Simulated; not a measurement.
# Ti3Al5: a changed input and its effect

System: Ti3Al5 (8 atoms in the cell).
Method of run 1: DFT r2SCAN, scalar-relativistic, plane waves, PAW, no spin polarisation.

The structure derives from a Materials Project entry. Text and figures count atoms from 1; the logs count them from 0 in places.

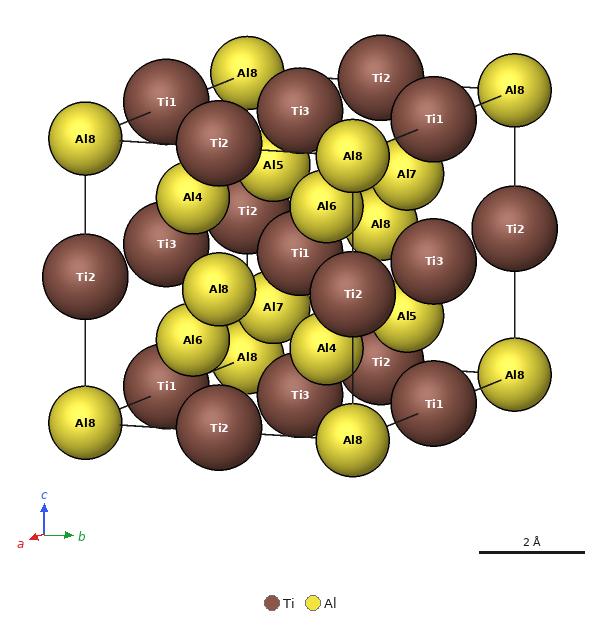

The structure (spheres-only view of the cell 2 times as large as that of the calculation, set on its symmetry axes, seen slightly off an axis; atoms are numbered from 1 in the order of the input). An atom can appear more than once, as a periodic image.

## Input, run 1
```yaml
crystal:
  lattice:
    - [3.8982868407, 0.0, 0.0]
    - [0.0, 3.8982868407, 0.0]
    - [0.0, 0.0, 8.3249320111]
  atoms:
    - { symbol: Ti, position: [0.0136041833, -0.0136041833, 0.5] }
    - { symbol: Ti, position: [0.5136041833, 0.4863958167, 0.0] }
    - { symbol: Ti, position: [0.5136041833, 0.4863958167, 0.5] }
    - { symbol: Al, position: [0.0, 0.5, 0.2513308179] }
    - { symbol: Al, position: [0.0, 0.5, 0.7486691821] }
    - { symbol: Al, position: [0.5, 0.0, 0.2513308179] }
    - { symbol: Al, position: [0.5, 0.0, 0.7486691821] }
    - { symbol: Al, position: [0.0, 0.0, 0.0] }
basis:
  ecutwfc: 500
kpoints:
  mp_grid: { grid: [10, 10, 6] }
hamiltonian:
  xc: r2scan
scf:
  occupations: { method: gaussian, width: 0.15 }
output:
  forces: true
  stress: true
  eigenvalues: true
```

Command:
```bash
dft run input.yaml --threads 2 --pin off --max-ram 5120MiB --backend cpu --events-out ev --progress --plain --runs-dir out
```

Hardware: 2 threads of AMD EPYC (Zen 3), 32 GiB of memory available, shared host.

## Output, shortened to warnings, some set-up lines, iterations and results (run 1)
```
Basis set: ecut = 500 eV, 3175 PW (Γ), exchange–correlation on 120×120×256 points (64 copies of the dense FFT grid, shifted against one another)
Symmetry: 4 space group operations
k-points: 124 of 600 (time reversal used)
Initial density: superposition of atomic densities (neutral atoms: chi_scale 0, normalization atom), corrected by the library's trained network
[...]
SCF iter   1: F=—  HF=-10218.577522 eV  |F-HF|=—  |Δ(HF+E_count)|=         —  Δρ=1.62e-2  dr2=7.17e-1  dr2_τ=7.61e-2  ethr=1.77e-3  ⟨swp⟩=6.8  Hψ=19751  notcnv=0
SCF iter   2: F=—  HF=-10218.679254 eV  |F-HF|=—  |Δ(HF+E_count)|=   1.02e-1  Δρ=1.40e-2  dr2=4.48e-1  dr2_τ=3.07e-2  ethr=1.41e-3  ⟨swp⟩=3.2  Hψ=8323  notcnv=0  defer=245
SCF iter   3: F=—  HF=-10218.651279 eV  |F-HF|=—  |Δ(HF+E_count)|=   2.80e-2  Δρ=3.51e-3  dr2=4.14e-2  dr2_τ=8.68e-4  ethr=8.78e-4  ⟨swp⟩=2.1  Hψ=5436  notcnv=0  defer=244
SCF iter   4: F=—  HF=-10218.650229 eV  |F-HF|=—  |Δ(HF+E_count)|=   1.05e-3  Δρ=1.81e-3  dr2=5.46e-3  dr2_τ=2.03e-4  ethr=8.12e-5  ⟨swp⟩=1.2  Hψ=4025  notcnv=0  defer=243
SCF iter   5: F=—  HF=-10218.651148 eV  |F-HF|=—  |Δ(HF+E_count)|=   9.19e-4  Δρ=2.49e-3  dr2=1.69e-2  dr2_τ=6.43e-4  ethr=1.07e-5  ⟨swp⟩=2.0  Hψ=6801  notcnv=0  defer=243  …
SCF iter   6: F=—  HF=-10218.650064 eV  |F-HF|=—  |Δ(HF+E_count)|=   1.08e-3  Δρ=3.55e-4  dr2=1.57e-4  dr2_τ=6.71e-6  ethr=1.07e-5  ⟨swp⟩=2.0  Hψ=4929  notcnv=0  defer=243
SCF iter   7: F=—  HF=-10218.650051 eV  |F-HF|=—  |Δ(HF+E_count)|=   1.28e-5  Δρ=7.09e-5  dr2=5.80e-6  dr2_τ=7.48e-7  ethr=3.09e-7  ⟨swp⟩=2.0  Hψ=5439  notcnv=0  defer=243
SCF iter   8: F=—  HF=-10218.650034 eV  |F-HF|=—  |Δ(HF+E_count)|=   1.67e-5  Δρ=2.27e-5  dr2=1.07e-6  dr2_τ=3.34e-8  ethr=1.14e-8  ⟨swp⟩=2.1  Hψ=5215  notcnv=0  defer=243
SCF iter   9: F=-10218.650034 eV  HF=-10218.650034 eV  |F-HF|=7.43e-8  |Δ(HF+E_count)|=   5.06e-8  Δρ=6.06e-6  dr2=9.56e-8  dr2_τ=2.40e-9  ethr=1.96e-10  ⟨swp⟩=8.6  Hψ=17094  …
SCF 1 converged in 9 iterations: F = -10218.650034 eV  dr2 = 9.56e-8
SCF converged after 9 iterations
Free energy (F): -10218.650034 eV
Harris-Foulkes:  -10218.650034 eV  (|F-HF|=7.43e-8)
Internal energy: -10218.595750 eV  (E = F + TS)
E sigma→0 (E₀):  -10218.622892 eV
Entropy (-TS):   -0.054285 eV (-6.786 meV/atom)
Fermi energy:    10.558705 eV
--- Per-component energies (eV) ---
  E_band       = -521.088341
  E_kinetic    = 940.672803
  E_local      = -3677.029761  (includes V_loc(G=0)·N_el)
  E_nonlocal   = 73.741701
  E_hartree    = 1613.783170
  E_xc         = -465.585236
  E_vxc        = -558.367301  (∫ρ·V_xc dr)
  E_paw        = -5538.596011  (= ΣΔE_a)
  E_vpaw       = -561.157521  (= ΣTr[D̂ρ^β])
  E_aug_tail   = 0.000278  (compensation charges beyond the density's cutoff)
  E_vtau       = 33.484150  (kinetic-family band-sum trace: ∫τ·v_τ [+ j·A + Jᵃ·Aᵃ] dr)
  E_ewald      = -3164.521783
  E_core_change = -1.060912  (= ΣΔE_core)
  E_smearing   = -0.054285  (= −TS)
  E_closure    = -0.000000  (closes the sum)
  Σ components = -10218.650034   (vs F -10218.650034, Δ=0.00e0)
--- Forces (eV/Å), atoms counted from 1 ---
  atom   1  Ti    -0.23952024     0.23952024     0.00000000
  atom   2  Ti    -0.52253162     0.52253162     0.00000000
  atom   3  Ti    -0.26240391     0.26240391     0.00000000
  atom   4  Al     0.21585394    -0.14959422    -0.00813142
  atom   5  Al     0.21585394    -0.14959422     0.00813142
  atom   6  Al     0.14959422    -0.21585394    -0.00813142
  atom   7  Al     0.14959422    -0.21585394     0.00813142
  atom   8  Al     0.29353290    -0.29353290     0.00000000
  max |Σ_I F_I| component: 2.65e-5 eV/Å
--- Stress (GPa, compression-positive) ---
        0.211829      -0.056047       0.000000
       -0.056047       0.211829       0.000000
        0.000000       0.000000       0.104455
  P = ⅓ Tr σ = 0.1760 GPa (1.760 kbar)
```

The input of run 2 differs as follows (lines with − go, lines with + come):
```diff
-    - { symbol: Ti, position: [0.0136041833, -0.0136041833, 0.5] }
-    - { symbol: Ti, position: [0.5136041833, 0.4863958167, 0.0] }
-    - { symbol: Ti, position: [0.5136041833, 0.4863958167, 0.5] }
+    - { symbol: Ti, position: [-0.018138911, 0.018138911, 0.5] }
+    - { symbol: Ti, position: [0.481861089, 0.518138911, 0.0] }
+    - { symbol: Ti, position: [0.481861089, 0.518138911, 0.5] }
```

Predict how the results change.

With the same functional and potentials, run 2 lies 5.3 meV per atom higher. The largest force goes from 0.739 to 0.989 eV/Å. The number of SCF iterations is the same.

## Output, shortened to warnings, some set-up lines, iterations and results (run 2)
```
Basis set: ecut = 500 eV, 3175 PW (Γ), exchange–correlation on 120×120×256 points (64 copies of the dense FFT grid, shifted against one another)
Symmetry: 4 space group operations
k-points: 124 of 600 (time reversal used)
Initial density: superposition of atomic densities (neutral atoms: chi_scale 0, normalization atom), corrected by the library's trained network
[...]
SCF iter   1: F=—  HF=-10218.534781 eV  |F-HF|=—  |Δ(HF+E_count)|=         —  Δρ=1.62e-2  dr2=7.16e-1  dr2_τ=7.61e-2  ethr=1.77e-3  ⟨swp⟩=6.8  Hψ=19795  notcnv=0
SCF iter   2: F=—  HF=-10218.636931 eV  |F-HF|=—  |Δ(HF+E_count)|=   1.02e-1  Δρ=1.39e-2  dr2=4.48e-1  dr2_τ=3.07e-2  ethr=1.40e-3  ⟨swp⟩=3.2  Hψ=8361  notcnv=0  defer=245
SCF iter   3: F=—  HF=-10218.609001 eV  |F-HF|=—  |Δ(HF+E_count)|=   2.79e-2  Δρ=3.52e-3  dr2=4.15e-2  dr2_τ=8.72e-4  ethr=8.79e-4  ⟨swp⟩=2.1  Hψ=5435  notcnv=0  defer=244
SCF iter   4: F=—  HF=-10218.607961 eV  |F-HF|=—  |Δ(HF+E_count)|=   1.04e-3  Δρ=1.81e-3  dr2=5.50e-3  dr2_τ=2.04e-4  ethr=8.14e-5  ⟨swp⟩=1.2  Hψ=4003  notcnv=0  defer=244
SCF iter   5: F=—  HF=-10218.608893 eV  |F-HF|=—  |Δ(HF+E_count)|=   9.32e-4  Δρ=2.51e-3  dr2=1.70e-2  dr2_τ=6.50e-4  ethr=1.08e-5  ⟨swp⟩=2.0  Hψ=6819  notcnv=0  defer=243  …
SCF iter   6: F=—  HF=-10218.607795 eV  |F-HF|=—  |Δ(HF+E_count)|=   1.10e-3  Δρ=3.55e-4  dr2=1.57e-4  dr2_τ=6.68e-6  ethr=1.08e-5  ⟨swp⟩=2.0  Hψ=4939  notcnv=0  defer=243
SCF iter   7: F=—  HF=-10218.607782 eV  |F-HF|=—  |Δ(HF+E_count)|=   1.35e-5  Δρ=7.30e-5  dr2=6.31e-6  dr2_τ=7.79e-7  ethr=3.08e-7  ⟨swp⟩=2.0  Hψ=5470  notcnv=0  defer=242
SCF iter   8: F=—  HF=-10218.607772 eV  |F-HF|=—  |Δ(HF+E_count)|=   1.00e-5  Δρ=2.28e-5  dr2=1.12e-6  dr2_τ=3.37e-8  ethr=1.24e-8  ⟨swp⟩=2.1  Hψ=5154  notcnv=0  defer=242
SCF iter   9: F=-10218.607772 eV  HF=-10218.607772 eV  |F-HF|=7.16e-8  |Δ(HF+E_count)|=   5.16e-8  Δρ=5.98e-6  dr2=9.33e-8  dr2_τ=2.32e-9  ethr=1.96e-10  ⟨swp⟩=8.7  Hψ=17205  …
SCF 1 converged in 9 iterations: F = -10218.607772 eV  dr2 = 9.33e-8
SCF converged after 9 iterations
Free energy (F): -10218.607772 eV
Harris-Foulkes:  -10218.607772 eV  (|F-HF|=7.16e-8)
Internal energy: -10218.553518 eV  (E = F + TS)
E sigma→0 (E₀):  -10218.580645 eV
Entropy (-TS):   -0.054253 eV (-6.782 meV/atom)
Fermi energy:    10.556927 eV
--- Per-component energies (eV) ---
  E_band       = -521.067365
  E_kinetic    = 940.770801
  E_local      = -3677.769883  (includes V_loc(G=0)·N_el)
  E_nonlocal   = 73.801031
  E_hartree    = 1614.119529
  E_xc         = -465.600819
  E_vxc        = -558.396578  (∫ρ·V_xc dr)
  E_paw        = -5538.627873  (= ΣΔE_a)
  E_vpaw       = -561.203664  (= ΣTr[D̂ρ^β])
  E_aug_tail   = 0.000278  (compensation charges beyond the density's cutoff)
  E_vtau       = 33.490721  (kinetic-family band-sum trace: ∫τ·v_τ [+ j·A + Jᵃ·Aᵃ] dr)
  E_ewald      = -3164.185670
  E_core_change = -1.060912  (= ΣΔE_core)
  E_smearing   = -0.054253  (= −TS)
  E_closure    = -0.000000  (closes the sum)
  Σ components = -10218.607772   (vs F -10218.607772, Δ=0.00e0)
--- Forces (eV/Å), atoms counted from 1 ---
  atom   1  Ti     0.31802791    -0.31802791     0.00000000
  atom   2  Ti     0.69924774    -0.69924774     0.00000000
  atom   3  Ti     0.34898661    -0.34898661     0.00000000
  atom   4  Al    -0.28717064     0.19870168    -0.01567845
  atom   5  Al    -0.28717064     0.19870168     0.01567845
  atom   6  Al    -0.19870168     0.28717064    -0.01567845
  atom   7  Al    -0.19870168     0.28717064     0.01567845
  atom   8  Al    -0.39455798     0.39455798     0.00000000
  max |Σ_I F_I| component: 4.04e-5 eV/Å
--- Stress (GPa, compression-positive) ---
        0.312277      -0.099937       0.000000
       -0.099937       0.312277       0.000000
        0.000000       0.000000       0.268618
  P = ⅓ Tr σ = 0.2977 GPa (2.977 kbar)
```

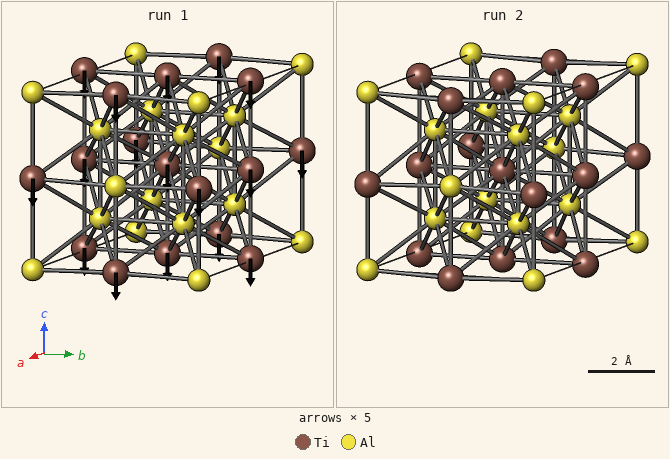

The two input geometries at one scale (ball-and-stick view of the cell 2 times as large as that of the calculation, set on its symmetry axes, seen slightly off an axis). The black arrows on the first give the shifts of the atoms relative to the cell, magnified 5 times. The largest moves, 0.18 Å, are those of Ti atoms. Al stays in place. The lattice vectors keep their values. Among the contacts that change: Al–Ti 2.682 → 2.857 Å, Al–Ti 2.832 → 2.657 Å, Al–Ti 2.808 → 2.893 Å, Al–Ti 2.824 → 2.909 Å.

## The two runs side by side

```tsv
quantity	run 1	run 2
outcome	converged	converged
free energy per atom (eV)	−1277.3313	−1277.3260
energy per atom, smearing taken to zero (eV)	−1277.3279	−1277.3226
gap on the mesh (eV)	0.00	0.00
pressure (GPa)	0.18	0.30
largest force (eV/Å)	0.739	0.989
SCF iterations	9	9
irreducible k-points	124	124
plane waves at Γ	3175	3175
wall time (shared host)	90 s	91 s
```
